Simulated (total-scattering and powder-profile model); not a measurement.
# Be₁₂Cr: one structure, two pair distribution functions

Be₁₂Cr (space group C2/m, No. 12), a = 8.323 Å, b = 7.235 Å, c = 4.125 Å and β = 119.6° (computed by DFT). Both functions were computed from this structure, cut at Q = 25 Å⁻¹.

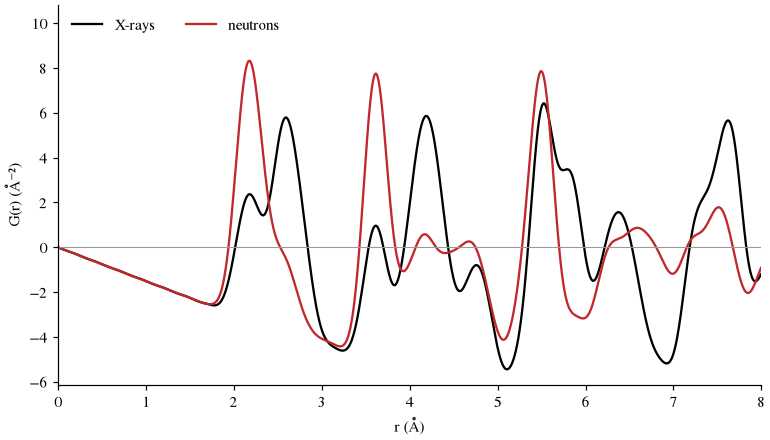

Every pair of atoms contributes at the same distance to both curves, but not with the same weight, since it counts by the product of what both atoms scatter. Cr–Cr pairs, nearest at 4.13 Å, have a weight of 18.78 with X-rays and 0.24 with neutrons (1 would be a pair of average scatterers). X-rays weigh atoms by their electrons (Cr 24 and Be 4), neutrons by nuclear scattering lengths (Cr 3.6 fm and Be 7.8 fm). The structure is taken as given: this run doesn't tell whether it is the form that the compound takes at room conditions.
